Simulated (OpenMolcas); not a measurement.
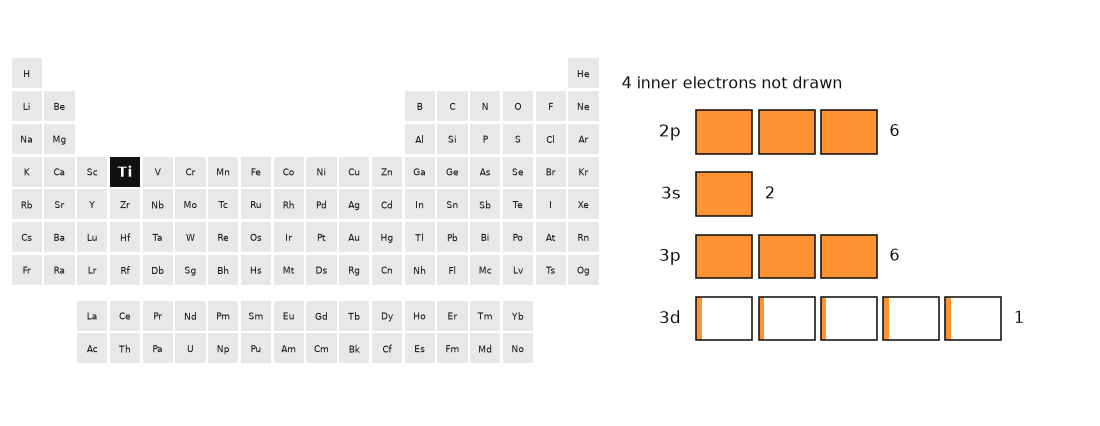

Left, the place of titanium in the periodic table; right, the outer shells of the leading configuration of the lowest level: a box for each of the 2l + 1 orbitals, shaded by the share of the shell that is filled, with the electron count at the right.

Ti³⁺: multiconfigurational calculation

System: Ti³⁺, among 6 point charges of −1 e at 2.15 Å, octahedron (Oh), whose field is part of the energies.
Method: state-averaged CASSCF, active space 1 electron in the shell 3d, basis ANO-RCC-VDZP, DKH2 scalar Hamiltonian, spin-orbit coupling by RASSI with atomic mean-field integrals (OpenMolcas).

## The input
```
&GATEWAY
Coord
1

Ti 0.0 0.0 0.0
Basis=ANO-RCC-VDZP
Group=XYZ
NoMove
AngMom=0.0 0.0 0.0
AMFI
XField
3 Angstrom 0
2.150000 0.000000 0.000000 -1.000000
0.000000 2.150000 0.000000 -1.000000
0.000000 0.000000 2.150000 -1.000000
&SEWARD
&RASSCF
FileOrb=start.orb
Symmetry=1
Spin=2
nActEl=1 0 0
Inactive=3 6
Ras2=5 0
CIRoot=5 5 1
SDav=5
CIMx=300
Iter=120 100
PrWF=0.3
OrbListing=Nothing
MaxOrb=0
>>> COPY $Project.JobIph JOB001
&RASSI
NrOfJobIphs=1 5
1 2 3 4 5
IphNames
JOB001
EJob
SpinOrbit
DIPRint=1.0
SOCoupling=1000.0
Subsets=2
Property=9
'ANGMOM' 1 'ANGMOM' 2 'ANGMOM' 3 'MLTPL  1' 1 'MLTPL  1' 2 'MLTPL  1' 3
'AMFI' 1 'AMFI' 2 'AMFI' 3
SOProperty=3
'ANGMOM' 1 'ANGMOM' 2 'ANGMOM' 3
```

The file start.orb holds starting orbitals from an earlier step. A driver script formed the levels outside the program, from RASSI's spin-orbit matrix and the active-space energies, averaged over the components of each term or state.

Hardware: 1 thread of Arm Neoverse V2, 24 GiB of memory available, shared host.

Launched with:
```bash
OMP_NUM_THREADS=1 MOLCAS_MEM=1689 MOLCAS_PROJECT=a pymolcas a.inp > a.log  # once for each step of the input, in one work folder
```

## Output (extracts)
```
--- SEWARD ---
Basis set label: TI.ANO-RCC...5S4P2D1F.

      Electronic valence basis set:
      ------------------
      Associated Effective Charge  22.000000 au
      Associated Actual Charge     22.000000 au
      Nuclear Model: Point charge

      Shell  nPrim  nBasis  Cartesian Spherical Contaminant
         s      21       5        X
         p      15       4        X
         d      10       2                 X
         f       6       1                 X
                  Relativistic Douglas-Kroll-Hess integrals:
                    - DKH order of Hamiltonian: 2
                    - DKH order of Properties : 0
                  Atomic mean-field integrals
--- RASSCF ---
Wave function specifications:
      -----------------------------

      Number of closed shell electrons          18
      Number of electrons in active shells       1
      Max number of holes in RAS1 space          0
      Max nr of electrons in RAS3 space          0
      Number of inactive orbitals                9
      Number of active orbitals                  5
      Number of secondary orbitals              20
      Spin quantum number                      0.5
      State symmetry                             1
Orbital specifications:
      -----------------------

      Symmetry species                           1   2
                                                ag  au
      Frozen orbitals                            0   0
      Inactive orbitals                          3   6
      Active orbitals                            5   0
      RAS1 orbitals                              0   0
      RAS2 orbitals                              5   0
      RAS3 orbitals                              0   0
      Secondary orbitals                         7  13
      Deleted orbitals                           0   0
      Number of basis functions                 15  19
      Number of CSFs                             5
      Number of root(s) required                 5
      Iter CI   SX   CI       RASSCF       Energy    max ROT     max BLB   max BLB  Level Ln srch  Step   QN
          iter iter root      energy       change     param      element    value   shift minimum  type update
 Nr of preliminary CI iterations:   1
        1   1    5    0  -855.43010725    0.00E+00  -2.09E-01*   4  10 2 -2.33E-01*  0.30   0.00    SX    NO
        2   1    5    0  -855.50962347   -7.95E-02* -1.49E-02    6  12 2  5.75E-02*  0.41   0.00    SX    NO
        3   1    4    0  -855.51134083   -1.72E-03* -6.66E-03    6  12 2  3.95E-03*  0.41   0.00    SX    NO
        4   1    4    0  -855.51141026   -6.94E-05* -1.26E-03    5  11 2  1.82E-03*  0.41   0.00    SX    NO
        5   1    4    0  -855.51141384   -3.58E-06* -4.55E-04    5  11 2  3.28E-04*  0.41   1.30    QN   YES
        6   1    3    0  -855.51141405   -2.09E-07* -4.99E-06    3   9 1 -1.27E-05   0.41   1.00    QN   YES
        7   1    2    0  -855.51141405   -1.61E-10   1.17E-06    4   7 2 -2.16E-06   0.41   1.11    QN   YES
      Convergence after  7 iterations
        8   1    2    0  -855.51141405   -8.07E-12   1.17E-06    6  12 2 -2.88E-07   0.41   1.11    QN   YES
      Natural orbitals and occupation numbers for root  1
      sym 1:   1.000000  -0.000000   0.000000  -0.000000   0.000000
      Natural orbitals and occupation numbers for root  2
      sym 1:  -0.000000   1.000000   0.000000  -0.000000  -0.000000
      Natural orbitals and occupation numbers for root  3
      sym 1:   0.000000   0.000000   0.000000   1.000000   0.000000
::    RASSCF root number  1 Total energy:   -855.51627482
::    RASSCF root number  2 Total energy:   -855.51627482
::    RASSCF root number  3 Total energy:   -855.51627482
::    RASSCF root number  4 Total energy:   -855.50412289
::    RASSCF root number  5 Total energy:   -855.50412289
--- RASSI ---
SPIN-FREE ENERGIES:
  (Shifted by EMIN (a.u.) =       -855.5162748197)

 SF State       Relative EMIN(au)   Rel lowest level(eV)    D:o, cm**(-1)      L_eff

     1             0.0000000000        0.0000000000              0.0000         2.0
     2             0.0000000000        0.0000000000              0.0000         2.0
     3             0.0000000000        0.0000000000              0.0000         2.0
     4             0.0121519340        0.3306709695           2667.0412         2.0
     5             0.0121519340        0.3306709695           2667.0412         2.0
     Dipole printing threshold changed to   1.00000000E+00
Eigenvalues of complex Hamiltonian:
   -----------------------------------
  (Shifted by EMIN (a.u.) =       -855.5162748197)

 SO State       Relative EMIN(au)   Rel lowest level(eV)    D:o, cm**(-1)     J-value

     1            -0.0003983996        0.0000000000              0.0000         1.6
     2            -0.0003983996        0.0000000000              0.0000         1.6
     3            -0.0003983996        0.0000000000              0.0000         1.3
     4            -0.0003983996        0.0000000000              0.0000         1.3
     5             0.0006817753        0.0293930567            237.0710         2.0
     6             0.0006817753        0.0293930567            237.0710         2.0
     7             0.0122094460        0.3430769575           2767.1023         2.2
     8             0.0122094460        0.3430769575           2767.1023         2.2
     9             0.0122094460        0.3430769575           2767.1023         1.2
    10             0.0122094460        0.3430769575           2767.1023         1.2
Weights of the five most important spin-orbit-free states for each spin-orbit state.

 SO State  Total energy (au)           Spin-free states, spin, and weights
 -------------------------------------------------------------------------------------------------------
    1        -0.000398       3 0.5  0.6526    1 0.5  0.1731    2 0.5  0.1697    5 0.5  0.0034    4 0.5  0.0012
    2        -0.000398       2 0.5  0.5568    3 0.5  0.2244    1 0.5  0.2142    5 0.5  0.0032    4 0.5  0.0014
    3        -0.000398       3 0.5  0.4502    1 0.5  0.4426    2 0.5  0.1026    4 0.5  0.0032    5 0.5  0.0014
    4        -0.000398       2 0.5  0.4980    1 0.5  0.4973    4 0.5  0.0034    5 0.5  0.0012    3 0.5  0.0001
    5         0.000682       2 0.5  0.3333    3 0.5  0.3333    1 0.5  0.3333    5 0.5  0.0000    4 0.5  0.0000
    6         0.000682       3 0.5  0.3333    2 0.5  0.3333    1 0.5  0.3333    5 0.5  0.0000    4 0.5  0.0000
    7         0.012209       5 0.5  0.9954    3 0.5  0.0023    2 0.5  0.0023    1 0.5  0.0000    4 0.5  0.0000
    8         0.012209       5 0.5  0.9954    3 0.5  0.0023    2 0.5  0.0023    1 0.5  0.0000    4 0.5  0.0000
    9         0.012209       4 0.5  0.9954    1 0.5  0.0030    2 0.5  0.0008    3 0.5  0.0008    5 0.5  0.0000
   10         0.012209       4 0.5  0.9954    1 0.5  0.0030    2 0.5  0.0008    3 0.5  0.0008    5 0.5  0.0000
 -------------------------------------------------------------------------------------------------------
```

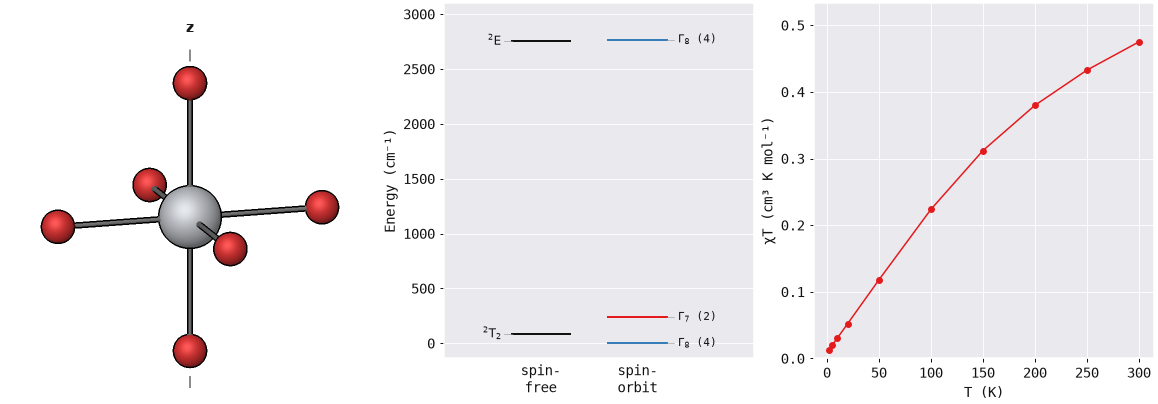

Ti³⁺ (3d) among 6 point charges of −1 e at 2.15 Å, arranged as: octahedron (Oh), with its levels and susceptibility. Labels give the representation in O, Td, D4 or D3 as the site allows (double group for half-integer spin) where it could be assigned and, in brackets, the degeneracy; spin-free states, where drawn, share the zero of the spin-orbit levels. Powder susceptibility by Van Vleck's formula. The ground level is Γ₈, 4-fold degenerate, 100 % from states of spin multiplicity 2. The next level lies at 237 cm⁻¹ (Γ₇). The lowest spin-free state is ²T₂, from the free-ion D term; of the same spin there follows at 2,670 cm⁻¹ (²E) above it. A ligand-field fit to the spin-free states gives |10Dq| = 2,670 cm⁻¹. χT is 0.0130 cm³ K mol⁻¹ at 2 K and 0.475 at 300 K, an effective moment of 1.95 μB.

## Key numbers

- outcome: converged
- energy of the lowest spin-free term: −855.51627 hartree
- energy of the lowest spin-orbit level: −855.51667 hartree
- largest spread among components of a term: 0.0 cm⁻¹
- wall time: 1.3 s
- peak memory: 0.35 GiB

## Remarks

Limits: point charges lack covalency, field too small at true ligand charges.
